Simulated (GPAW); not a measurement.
Consider SiC (Moissanite, P6_3mc).

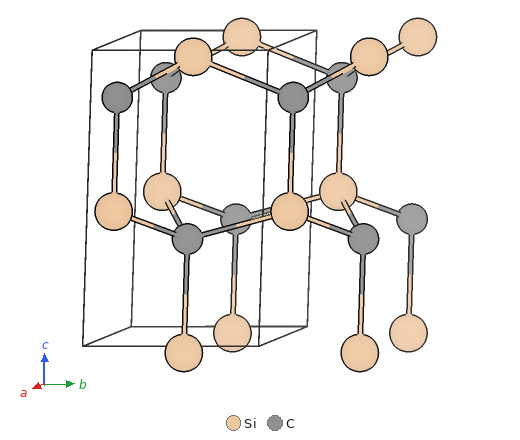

The structure (silicon light orange, carbon grey). 2×2×1 cells are drawn. Some periodic images of atoms are drawn too.

```
Si C
1.0
     3.07600    0.00000    0.00000
    -1.53800    2.66389    0.00000
     0.00000    0.00000    5.04800
Si C
2 2
Direct
  0.66667 0.33333 0.50000
  0.33333 0.66667 0.00000
  0.66667 0.33333 0.88500
  0.33333 0.66667 0.38500
```

Absorber: atom 3, with 3 Si at 1.87 Å and 1 Si at 1.94 Å (distorted tetrahedral, site symmetry 3m). Method: GPAW, LDA, full core hole (charged cell), 16-atom cell with 5.9 Å between holes, 5×5×5 k points, dipole transitions, Gaussian full width 0.9 eV up to 4 eV, rising linearly to 3.5 eV at 25 eV.

Q: Predict the near-edge structure at the C K edge.

Main maxima up to 24 eV above the zero (height): 3.3 eV (1.58), 6.7 eV (1.98) and 17.5 eV (0.83). A K edge sees empty p states on the absorber. The total-energy difference plus the lowest empty eigenvalue puts the zero at 287.26 eV. One term is added: -6.67 eV, since the hole is spin-paired here and a spin-polarised one costs that much less in the free atom (computed apart). The photon energy is then 280.59 eV. The functional and the charged cell's background leave an error in such absolute values: in the free atom LDA prices this hole 2.9 eV below PBE (computed apart), and PBE is itself good to a few eV.

The C K spectrum (energy from the lowest empty level; intensity scaled to a mean of 1 over the first 20 eV; polarised curves are means over the symmetry-equivalent atoms):

```
E (eV)  isotropic  ε ⊥ c  ε ∥ c
  -2.0       0.00   0.00   0.00
  -0.5       0.01   0.01   0.01
   1.0       0.79   0.80   0.77
   2.5       1.08   1.04   1.15
   4.0       1.58   1.35   2.04
   5.5       1.91   2.06   1.63
   7.0       1.96   1.81   2.26
   8.5       1.30   1.46   0.99
  10.0       0.73   0.79   0.60
  11.5       0.52   0.49   0.57
  13.0       0.46   0.44   0.51
  14.5       0.46   0.38   0.61
  16.0       0.68   0.64   0.74
  17.5       0.83   0.88   0.73
  19.0       0.78   0.84   0.65
  20.5       0.76   0.79   0.68
  22.0       0.73   0.76   0.67
  23.5       0.62   0.63   0.59
  25.0       0.54   0.51   0.60
```

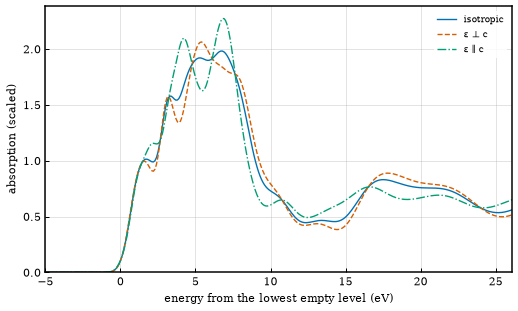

The C K edge.

The holes are only 5.9 Å apart, so the shape is probably not converged with cell size; no larger cell was run here. The mesh is coarse (0.27 Å⁻¹ between points), so small maxima may be mesh ripples. Lifetime broadening is put in by hand, and intensities beyond about 20 eV depend on it and on the partial waves; weight that the partial waves miss at high energy is lost. The structure is a published determination, not relaxed.

What the underlying runs cost (GPAW, LDA, SiC, cutoff 430 eV), all on 4 MPI ranks of Arm Neoverse V1, shared host:

| run | atoms | k-mesh | spectrum's k-mesh | empty bands | core hole | wall time |
| --- | --- | --- | --- | --- | --- | --- |
| SCF | 4 | 9×9×5 | – | – | – | 6.1 s |
| core-level spectrum | 16 | 4×4×4 | 5×5×5 | 101 | FCH | 3.2 min |

[Banner, clock and machine lines of the logs are left out without a mark of their own.]

[Logs are printed without paths, hosts, clocks, repeated set-up lines and the standing remarks that a program may print on its own settings, such as how far it seeks lower states.]

[Hosts, paths, dates, database ids (printed as entryN), source tags and the programs' standing remarks are cut or masked in the printed files.]

[Lists of maxima count a maximum above −3 eV only where it reaches 4 % of the highest in the window and stands out from its surroundings by 2 % of it (1.5 % where it reaches 55 %); shoulders and weaker maxima are passed over, and of the rest the first, up to two pre-edge ones and the few strongest are named.]
